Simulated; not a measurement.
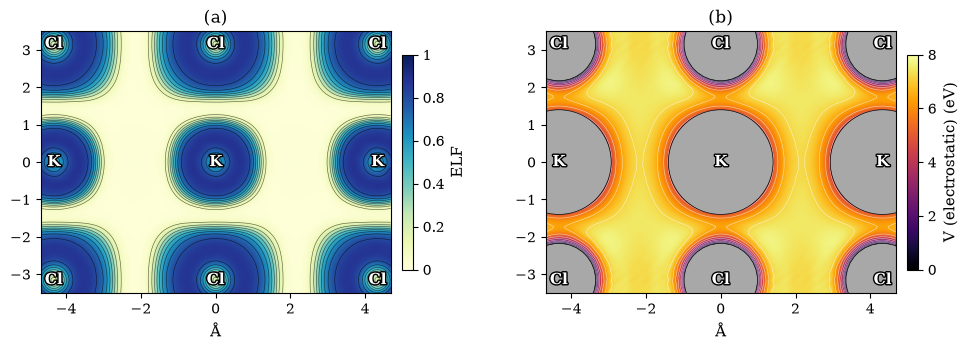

*KCl. (a) electron localisation function; (b) electrostatic potential energy of an electron on the (100) plane of the conventional cell. Grey discs cover the atomic cores in the potential map.*

Space group I4/mmm; changed on purpose from its base cell (equal xx and yy strain of -3 %, PAW files).

All numbers below come from an electronic-structure code, DFT, LDA, PAW with the program's default frozen-core files, scalar-relativistic.

In a PAW calculation such maps are meaningful between the atoms, not at the nuclei.

```xyz
4
Lattice="3.0614 -3.0614 0.0000 3.0614 3.0614 0.0000 0.0000 0.0000 6.3122" Properties=species:S:1:pos:R:3 pbc="T T T"
K     0.0000    0.0000    0.0000
K     3.0614    0.0000    3.1561
Cl    3.0614    0.0000    0.0000
Cl    0.0000    0.0000    3.1561
```

What do the fields say about this system?

The section cuts through K and Cl sites. K–Cl (3.16 Å): the ELF is about 0.10 at the midpoint: a closed-shell, largely ionic contact. The features right at K lie inside the PAW spheres, where the map follows smoothed inner orbitals and isn't to be read closely. Outside the cores the potential energy rises away from the atoms and is highest about 1.7 Å from the nearest atoms; its zero is arbitrary.

Does the calculation give a band gap?

It is gapped, with a Kohn–Sham gap of 4.9 eV on the k-point mesh (the band edges may lie off the mesh, which would make the gap smaller).

The run behind this (2 atoms in its input) needed 2.6 s of wall time on one thread of Intel Xeon Platinum 8488C (Sapphire Rapids), with a peak memory of 0.39 GiB. The command was `dft run input.yaml --threads 1 --pin off --max-ram 3072MiB --backend cpu --events-out ev --progress --plain --runs-dir out`. The host was shared, and the program was a development build.
